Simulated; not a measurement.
## Where Sb_Al puts its levels in the gap of Al2O3 (R-3c)

Aim: at which Fermi levels does Sb_Al in Al2O3 (R-3c) change its charge? The model is a cell of 80 host atoms with 1 Al taken out and 1 Sb put in.

Program: an electronic-structure code. Level of theory: place-levels on PBEsol runs: charge-transition levels and formation energies with image-charge correction and potential alignment at the atomic sites; PAW set soft_1. Results are calculated unless marked as measured.

The experiments to compare with:

For Al2O3, alpha (corundum) (high-purity reference sample), “Multi-petahertz electron interference in Cr:Al2O3 solid-state material” (2018, pmc:5906618) quotes earlier work: band gap (optical band gap of host from absorption) 8.7 eV [literature value quoted for a high-purity sample; optical absorption edge, temperature …].

## Step 1: The structure

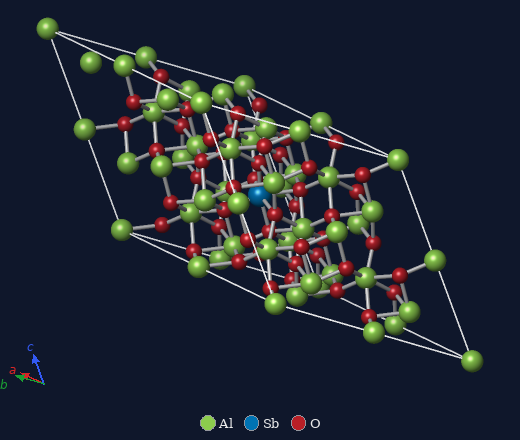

The starting structure, seen from a free direction (aluminium green, antimony blue, oxygen red). Bonds to atoms that aren't drawn are left out. Some periodic images of atoms are drawn too.

The cell holds 80 atoms: 31 Al, 1 Sb and 48 O. Its edges and angles: a = 10.278 Å, b = 10.278 Å, c = 10.278 Å, α = 55.3°, β = 55.3°, γ = 55.3°. It derives from Al2O3 (space group R-3c). Nearest the centre at fractional (0.426, 0.426, 0.426): Sb2 at 0.00 Å, O49 at 1.86 Å, O20 at 1.86 Å, O26 at 1.86 Å, O47 at 1.97 Å, O25 at 1.97 Å, O18 at 1.97 Å, Al1 at 2.66 Å.

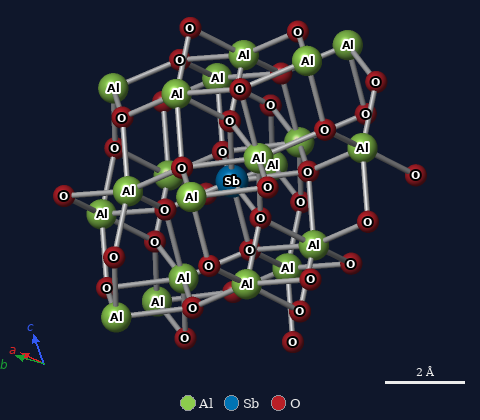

The atoms within 5 Å of the centre.

The host's dielectric constants go in as inputs: (3.29, 3.29, 3.26) for the electrons alone, (9.66, 9.66, 11.75) with the ions, from a response run on this crystal (DFPT, PBEsol) at that run's own cell.

The cell's shortest repeat is 9.5 Å.

## Step 2: What was run first

A transition level is the Fermi level at which two charge states cost the same, so each charge needs its own total energy, at its own relaxed structure.

Random displacements of about 0.05 Å break the site symmetry at the start, so that the relaxation can reach a distorted minimum if there is one. Forces are taken at one point at (¼, ¼, ¼). The cell holds 1 electron more than the neutral one, with a uniform background that keeps it neutral on the whole. The electron count is odd, so at least one spin is unpaired; this run locks the moment at 1 μB.

The sampling was tested on the host first: at the k-points planned (1x1x1 shifted 0.25 0.25 0.25) its energy lies 0.004 eV an atom from the dense-mesh value, under the bound of 0.02 eV set for this test; that bounds the host's error, not the defect's.

One state's input; the others differ in charge, spin, start and seed, and in occupations where the table says so.

Input file qm1_M1.relax/input.yaml:

```yaml
crystal:
  lattice:
    - [4.77330533, 2.75586912, 8.67524507]
    - [-4.77330533, 2.75586912, 8.67524507]
    - [0.0, -5.51173823, 8.67524507]
  atoms:
    - { symbol: Al, position: [0.3239766, 0.3239766, 0.3239766] }
    - { symbol: Sb, position: [0.4260234, 0.4260234, 0.4260234] }
[... 8 atom lines left out ...]
    - { symbol: Al, position: [0.3239766, 0.3239766, 0.8239766] }
[... 4 atom lines left out ...]
    - { symbol: O, position: [0.47208415, 0.125, 0.77791585] }
[... 1 atom line left out ...]
    - { symbol: O, position: [0.375, 0.22208415, 0.52791585] }
[... 1 atom line left out ...]
    - { symbol: O, position: [0.27791585, 0.47208415, 0.625] }
    - { symbol: Al, position: [0.3239766, 0.8239766, 0.3239766] }
[... 3 atom lines left out ...]
    - { symbol: O, position: [0.22208415, 0.52791585, 0.375] }
    - { symbol: O, position: [0.47208415, 0.625, 0.27791585] }
[... 2 atom lines left out ...]
    - { symbol: O, position: [0.125, 0.77791585, 0.47208415] }
[... 3 atom lines left out ...]
    - { symbol: Al, position: [0.0739766, 0.5739766, 0.5739766] }
[... 4 atom lines left out ...]
    - { symbol: O, position: [0.375, 0.72208415, 0.52791585] }
[... 2 atom lines left out ...]
    - { symbol: Al, position: [0.8239766, 0.3239766, 0.3239766] }
[... 5 atom lines left out ...]
    - { symbol: O, position: [0.52791585, 0.375, 0.22208415] }
[... 1 atom line left out ...]
    - { symbol: O, position: [0.625, 0.27791585, 0.47208415] }
    - { symbol: O, position: [0.77791585, 0.47208415, 0.125] }
[... 2 atom lines left out ...]
    - { symbol: Al, position: [0.5739766, 0.0739766, 0.5739766] }
[... 3 atom lines left out ...]
    - { symbol: O, position: [0.52791585, 0.375, 0.72208415] }
[... 5 atom lines left out ...]
    - { symbol: Al, position: [0.5739766, 0.5739766, 0.0739766] }
[... 1 atom line left out ...]
    - { symbol: O, position: [0.72208415, 0.52791585, 0.375] }
[... 14 atom lines left out ...]
    - { symbol: O, position: [0.77791585, 0.97208415, 0.625] }
  host:
    repeats: [2, 2, 2]
    atoms:
      - { symbol: Al, position: [0.6479532, 0.6479532, 0.6479532] }
      - { symbol: Al, position: [0.8520468, 0.8520468, 0.8520468] }
      # ... 8 more atoms of the perfect host
total_charge: -1
basis:
  ecutwfc: 420
  xc_grid: 2
hamiltonian:
  xc: pbesol
  pseudopotentials: { kind: paw, paw: { folder: soft_1 }, xc_functional: pbe }
kpoints:
  mp_grid: { grid: [1, 1, 1], shift: [0.25, 0.25, 0.25] }
magnetization:
  spin_polarized: true
  initial_magnetization: 1
  spin_locking: { lock_magnetization: hard }
scf:
  occupations: { method: fixed }
  max_iter: 60
output:
  forces: true
  charged_corrections:
    epsilon: [3.29, 3.29, 3.26]
    static_epsilon: [9.66, 9.66, 11.75]
    defect_position: [0.426023, 0.426023, 0.426023]
relax:
  f_tol: 0.02
  max_steps: 80
  random_displacement: { amplitude: 0.05, seed: 5410 }
checkpoint:
  write: "../qm1_M1.relax.run"
  compress: false
  write_wavefunctions: true
  write_every: 100000
```

Run with:

```console
$ dft run input.yaml --threads 4 --pin off --max-ram 7536MiB --backend cpu --events-out ev --progress --plain --runs-dir out
```

The relaxed structure is kept and the sampling changed to a 2×2×2 shifted mesh.

The run of this state that the levels use, under PBEsol:

Input file qm1_M1.point/input.yaml:

```yaml
crystal:
  checkpoint: "../qm1_M1.relax.run"
  host: checkpoint
total_charge: -1
basis:
  ecutwfc: 420
  xc_grid: 2
hamiltonian:
  xc: pbesol
  pseudopotentials: { kind: paw, paw: { folder: soft_1 }, xc_functional: pbe }
kpoints:
  mp_grid: { grid: [2, 2, 2], shift: [0.5, 0.5, 0.5] }
magnetization:
  spin_polarized: true
  initial_magnetization: 1
  spin_locking: { lock_magnetization: hard }
scf:
  occupations: { method: fermi_dirac, width: 0.01 }
  max_iter: 60
output:
  forces: true
  eigenvalues: true
  charged_corrections:
    epsilon: [3.29, 3.29, 3.26]
    static_epsilon: [9.66, 9.66, 11.75]
    defect_position: [0.426023, 0.426023, 0.426023]
  eigenstates: { localisation: true }
  populations: true
  efg: {}
checkpoint:
  read: "../qm1_M1.relax.run"
  write: "../qm1_M1.point.run"
  compress: false
  write_wavefunctions: false
  write_every: 100000
```

Relaxations under PBEsol at one point at (¼, ¼, ¼); times on 4 threads of Arm Neoverse V2, shared host:

```tsv
charge	moment (μB)	occupations	outcome	steps	largest displacement against the far atoms (Å)	time
−1	1	fixed	converged	9	0.60	2.3 min
0	0	fixed	converged	6	0.37	50 s
+1	1	fixed	converged	5	0.25	76 s
+2	0	fixed	converged	5	0.16	40 s
```

Single points under PBEsol at a 2×2×2 shifted mesh; times on 4 threads of Arm Neoverse V2, shared host:

```tsv
charge	moment (μB)	occupations	outcome	time
−1	1	fermi-dirac	converged	2.1 min
0	0	fermi-dirac	converged	32 s
+1	1	fermi-dirac	converged	83 s
+2	0	fermi-dirac	converged	33 s
```

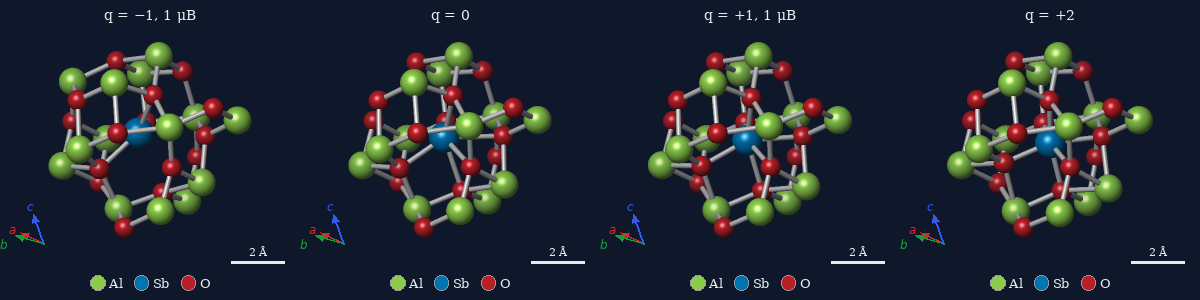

The structures near the centre after relaxation with PBEsol, by charge.

Distances (Å) from Sb2 to the nearest atoms after relaxation with PBEsol:

```tsv
charge	moment (μB)	1.	2.	3.	4.	5.	6.
−1	1	O 2.08	O 2.08	O 2.08	O 2.59	O 2.59	O 2.59
0	0	O 2.10	O 2.10	O 2.10	O 2.27	O 2.27	O 2.27
+1	1	O 2.03	O 2.03	O 2.03	O 2.13	O 2.13	O 2.13
+2	0	O 1.93	O 1.93	O 1.93	O 2.01	O 2.01	O 2.01
```

## Step 3: Placing the levels, PBEsol

A charged cell interacts with its images and the background, and its potential has another zero than the host's. place-levels removes the first by a point-charge model, screened by the static dielectric constant since the ions have relaxed around the charge, and the second by comparing potentials at atoms far from the defect.

The host is a run of the defect-free crystal in the same cutoffs, grids and k-points, so that basis and sampling errors cancel in part in the differences. The host is run in a cell of 10 atoms on a matching mesh. Its band edges are searched through the zone by a band path, so the gap is smaller than, or equal to, that on the mesh. Chemical potentials are energies per atom of Al (fcc) and Sb (A7 rhombohedral), run with the same functional and cutoff.

Input file levels.point.yaml:

```yaml
host:
  run: host.point.run
states: [qm1_M1.point.run, q0.point.run, qp1_M1.point.run, qp2.point.run]
geometry_from:
  qm1_M1.point.run: qm1_M1.relax.run
  q0.point.run: q0.relax.run
  qp1_M1.point.run: qp1_M1.relax.run
  qp2.point.run: qp2.relax.run
  host.point.run: host.relax.run
chemical_potentials:
  Al:
    energy: -524.554572
    dataset: <sha256 of the dataset>
  Sb:
    energy: -6408.164209
    dataset: <sha256 of the dataset>
epsilon: [3.29, 3.29, 3.26]
static_epsilon: [9.66, 9.66, 11.75]
vertical:
  - { from: qm1_M1.point.run, to: qm1_M1.point_neutral.run }
  - { from: qp1_M1.point.run, to: qp1_M1.point_neutral.run }
  - { from: qp2.point.run, to: qp2.point_neutral.run }
```

Run with:

```console
$ dft place-levels levels.point.yaml -- --threads 4 --pin off --max-ram 7536MiB
```

Numbers of over 12 decimals in the logs are rounded to 6 here.

Log:

```text
[... repeated set-up lines and file paths are left out, and long positions are rounded to six places ...]
(+2/+1) 2.900 eV above the valence edge, 3.139 eV under the conduction edge; not on the lower envelope
(+1/0) 2.832 eV above the valence edge, 3.206 eV under the conduction edge; not on the lower envelope
(0/-1) 5.743 eV above the valence edge, 0.295 eV under the conduction edge
(+2/0) 2.866 eV above the valence edge, 3.172 eV under the conduction edge: charges between them are lowest nowhere
formation energy of charge +2: +2.277 eV with the Fermi level at the valence edge
formation energy of charge +1: +5.177 eV with the Fermi level at the valence edge
formation energy of charge 0: +8.009 eV with the Fermi level at the valence edge
formation energy of charge -1: +13.752 eV with the Fermi level at the valence edge
vertical -1 to 0: no energy, since no alignment is typed
  the change from vertical[0].from (qm1_M1.point.run) to vertical[0].to (qm1_M1.point_neutral.run): by its potential at epsilon [3.29, 3.29, 3.26] it stands at 0.452 0.451 0.451, with an rms radius of about 1.5 Å (0.9 0.9 0.9 Å across the planes of the cell's [...]
vertical +1 to 0: no energy, since no alignment is typed
  the change from vertical[1].from (qp1_M1.point.run) to vertical[1].to (qp1_M1.point_neutral.run): by its potential at epsilon [3.29, 3.29, 3.26] it stands at 0.437 0.437 0.437, with an rms radius of about 2.1 Å (1.2 1.2 1.2 Å across the planes of the cell's [...]
vertical +2 to 0: no energy, since no alignment is typed
  the change from vertical[2].from (qp2.point.run) to vertical[2].to (qp2.point_neutral.run): by its potential at epsilon [3.29, 3.29, 3.26] it stands at 0.429 0.430 0.430, with an rms radius of about 2.4 Å (1.4 1.4 1.4 Å across the planes of the cell's [...]
  edges by pbesol, gap 6.038 eV; the host is sampled to repeats of 19.09 Å
  the defect's cells are sampled to repeats of 19.09 Å, like sampling
  charge +2: -49727.5066 eV with its correction of +1.594 eV, at epsilon [9.66, 9.66, 11.75], aligned at sites: +0.3394 eV, mean over 29 atomic sites at or beyond 4.77 Å from the defect at [0.4260, 0.4260, 0.4260], with +0.000000 for the charge's moments and [...]
  charge +1: -49717.1016 eV with its correction of +0.568 eV, at epsilon [9.66, 9.66, 11.75], aligned at sites: +0.3395 eV, mean over 29 atomic sites at or beyond 4.77 Å from the defect at [0.4260, 0.4260, 0.4260], with +0.000000 for the charge's moments and [...]
  charge 0: +0.000 eV for its dipole among its images, +0.000 omitted
  charge -1: -49693.5155 eV with its correction of -0.111 eV, at epsilon [9.66, 9.66, 11.75], aligned at sites: +0.3397 eV, mean over 29 atomic sites at or beyond 4.77 Å from the defect at [0.4260, 0.4260, 0.4260], with +0.000000 for the charge's moments and [...]
  of states[3] (qp2.point.run): it parts from the run at its places by a charge that spreads by about 1.4 Å along one vector (1.4 Å or more is wide), by its potential at epsilon [3.29, 3.29, 3.26], taken for that of held ions (one typed too small widens it), [...]
  of states[2] (qp1_M1.point.run): its alignment with the host at atomic sites is doubtful: the mean over the far sites moves by -0.0590 eV from their farther parts to their nearer, more than 0.05 eV. [...]
  of states[1] (q0.point.run): its alignment with the host at atomic sites is doubtful: the mean over the far sites moves by -0.0868 eV from their farther parts to their nearer, more than 0.05 eV. [...]
  of states[0] (qm1_M1.point.run): its alignment with the host at atomic sites is doubtful: the mean over the far sites moves by -0.1084 eV from their farther parts to their nearer, more than 0.05 eV. [...]
  of vertical[0].from (qm1_M1.point.run): its displacements don't fall off away from the defect: farther atoms stand 0.02 Å off the host's places. [...]
  of vertical[0].to (qm1_M1.point_neutral.run): its displacements don't fall off away from the defect: farther atoms stand 0.02 Å off the host's places. [...]
  of vertical[1].from (qp1_M1.point.run): its displacements don't fall off away from the defect: farther atoms stand 0.013 Å off the host's places. [...]
  of vertical[1].to (qp1_M1.point_neutral.run): its displacements don't fall off away from the defect: farther atoms stand 0.013 Å off the host's places. [...]
  of vertical[2].from (qp2.point.run): it parts from the run at its places by a charge that spreads by about 1.4 Å along one vector (1.4 Å or more is wide), by its potential at epsilon [3.29, 3.29, 3.26], taken for that of held ions (one typed too small [...]
```

It took 0.54 s on 4 threads of Arm Neoverse V2, shared host.

Levels between the charges placed, in eV above the valence top:

```tsv
	gap (eV)	(+2/+1)	(+1/0)	(0/−1)
PBEsol	6.04	2.90	2.83	5.74
```

Corrections by state:

```tsv
charge	moment (μB)	image terms and alignment (eV)	band filling (eV)	ε used	over the lowest of its charge, as the program ranks them, band filling apart (eV)
+2	0.0	1.594	-	principal values (9.66, 9.66, 11.75)	0.000
+1	1.0	0.568	-	principal values (9.66, 9.66, 11.75)	0.000
0	0.0	0.000	-	-	0.000
−1	1.0	-0.111	-	principal values (9.66, 9.66, 11.75)	0.000
```

The charged structures listed were also run neutral, and place-levels reads from each pair, by the potential or the spins, how wide the charge is by which they differ; that can be the carrier of either run.

```tsv
charge	rms radius (Å)	spread where it is widest against the cell (Å)	wide from (Å)	reading
+2	2.4	1.38	1.36	wide
+1	2.1	1.19	1.36	narrow
−1	1.5	0.86	1.36	narrow
```

The neutral runs of these pairs need not share the spin of the lowest neutral state, and very wide values only mean spread over the cell.

From the program's caveats on the states, each cut to its opening words:

- charge +2: it parts from the run at its places by a charge that spreads by about 1.4 Å along one vector (1.4 Å or more is wide), by its potential at epsilon [3.29, 3.29, [...]
- charge +1 (1 μB): its alignment with the host at atomic sites is doubtful: the mean over the far sites moves by -0.0590 eV from their farther parts to their nearer, more than [...]
- charge +1 (1 μB): its displacements don't fall off away from the defect: farther atoms stand 0.013 Å off the host's places
- charge 0: its alignment with the host at atomic sites is doubtful: the mean over the far sites moves by -0.0868 eV from their farther parts to their nearer, more than [...]
- charge 0, −1 (1 μB): its displacements don't fall off away from the defect: farther atoms stand 0.02 Å off the host's places
- charge −1 (1 μB): its alignment with the host at atomic sites is doubtful: the mean over the far sites moves by -0.1084 eV from their farther parts to their nearer, more than [...]

Chemical potentials of the elements' reference phases, run alike. Formation energy by charge state (elemental references; gap 6.04 eV):

```tsv
charge	at valence top (eV)	at conduction bottom (eV)	correction included (eV)
+2	2.28	14.35	1.59
+1	5.18	11.21	0.57
0	8.01	8.01	0.00
−1	13.75	7.71	-0.11
```

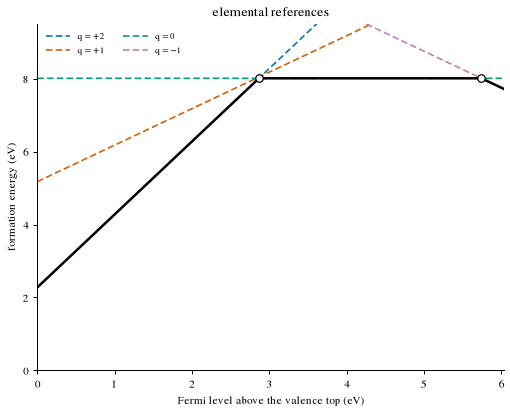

Formation energy against Fermi level; the thick line follows the lowest charge state and circles mark the transition levels.

Charge transition levels, in eV, zero at the valence-band top of the host:

```tsv
	conduction bottom	valence top
Sb_Al	6.04	0.00
```

```tsv
	level	energy (eV)
Sb_Al	(+2/0)	2.87
Sb_Al	(0/−1)	5.74
```

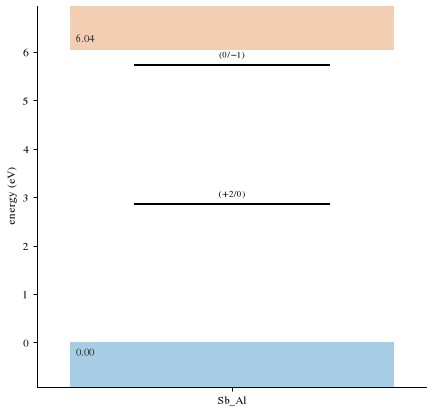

Charge transition levels. Shaded: valence and conduction bands.

## Step 4: Effect of the sampling

The relaxations' own energies give the levels at their sampling, for comparison.

Input file levels.relax_mesh.yaml:

```yaml
host:
  run: host.relax.run
states: [qm1_M1.relax.run, q0.relax.run, qp1_M1.relax.run, qp2.relax.run]
chemical_potentials:
  Al:
    energy: -524.554572
    dataset: <sha256 of the dataset>
  Sb:
    energy: -6408.164209
    dataset: <sha256 of the dataset>
```

Run with:

```console
$ dft place-levels levels.relax_mesh.yaml -- --threads 4 --pin off --max-ram 7536MiB
```

Log:

```text
[...]
(0/-1) 5.700 eV above the valence edge, 0.336 eV under the conduction edge
[...]
formation energy of charge +2: +2.310 eV with the Fermi level at the valence edge
formation energy of charge +1: +5.161 eV with the Fermi level at the valence edge
formation energy of charge 0: +7.910 eV with the Fermi level at the valence edge
formation energy of charge -1: +13.610 eV with the Fermi level at the valence edge
  edges by pbesol, gap 6.036 eV; the host is sampled to repeats of 9.55 Å
[... the lines on each state left out ...]
```

The job ended after 0.14 s (4 threads).

Levels between neighbouring charges, in eV above the valence top:

```tsv
	gap (eV)	(+2/+1)	(+1/0)	(0/−1)
one point at (¼, ¼, ¼)	6.04	2.85	2.75	5.70
a 2×2×2 shifted mesh	6.04	2.90	2.83	5.74
```

Going from one point at (¼, ¼, ¼) to a 2×2×2 shifted mesh moves the levels that carry no band-filling term by up to 0.08 eV and formation energies against the elements by up to 0.14 eV.

## Step 5: What came out

| Property | Result |
| --- | --- |
| gap of the host | 6.04 eV (PBEsol) |
| level (plus 2/plus 1) | 2.90 eV above the valence top, not a change between lowest states |
| level (plus 1/0) | 2.83 eV above the valence top, not a change between lowest states |
| level (0/minus 1) | 5.74 eV above the valence top |
| level (plus 2/0) | 2.87 eV above the valence top |
| lowest of the charges placed, just above the valence top (0.02 eV) | +2 |
| lowest of the charges placed, just below the conduction bottom (0.02 eV) | −1 |
| lowest formation energy at mid-gap of the charges run, elemental references | 8.01 eV |

Of the charges placed (−1, 0, +1 and +2), the lowest changes at 2.87 eV (+2/0) and 5.74 eV (0/−1) above the valence top, in a gap of 6.04 eV. (+2/0) passes over charge +1, which lies 0.03 eV above the two there; a lower structure or spin state of it, if missed, would change that. Charges above +2 and below −1 were not placed, so these runs say nothing of levels that involve them. States placed: +2 at 0 μB; +1 at 1 μB; 0 at 0 μB; −1 at 1 μB. Other spin states or structures, where not listed, weren't placed. Corrections reach 1.6 eV, so the cell is small for these charges and their levels are rough. Sb is taken at its element; compounds, which aren't counted here, bound the chemical potentials and would shift these formation energies. Going from one point at (¼, ¼, ¼) to a 2×2×2 shifted mesh moves the levels that carry no band-filling term by up to 0.08 eV and formation energies against the elements by up to 0.14 eV. The program doubts the alignment of potentials for at least one state, a sign that the cell is small. Limits: PBEsol makes the gap too small and tends to spread out bound carriers; where a gas molecule sets a chemical potential or the host's formation energy, its binding is uncorrected; spin–orbit coupling, which can matter with heavy atoms, is left out.

Calculation against experiment:

| quantity | measured | PBEsol |
| --- | --- | --- |
| band gap (least gap of the host; the measured gap is an optical one, which needn't be the least gap) (eV) | 8.7 | 6.04 (-2.66 eV) |

Measured values from pmc:5906618 (2018).

Verdict: The band gap is off by -2.66 eV: a clear miss. Local and semilocal functionals usually give gaps below the measured ones. An optical gap can lie under the band gap by the exciton's binding. Zero-point and thermal motion shift the measured gap.

[Logs are printed without paths, hosts, clocks, repeated set-up lines and the standing remarks that a program may print on its own settings, such as how far it seeks lower states.]

[Hosts, paths, dates, database ids (printed as entryN), source tags and the programs' standing remarks are cut or masked in the printed files.]

[Where a table of states has a column of steps, it counts the stored structures, which are thinned; the runs took as many ionic steps or more.]

[A defect's name tells the site on which it was built; relaxed atoms can leave that site.]

[For some hosts the program warned that the k-mesh of the response run may be too coarse for force constants and the static dielectric constant; such warnings are not shown here.]
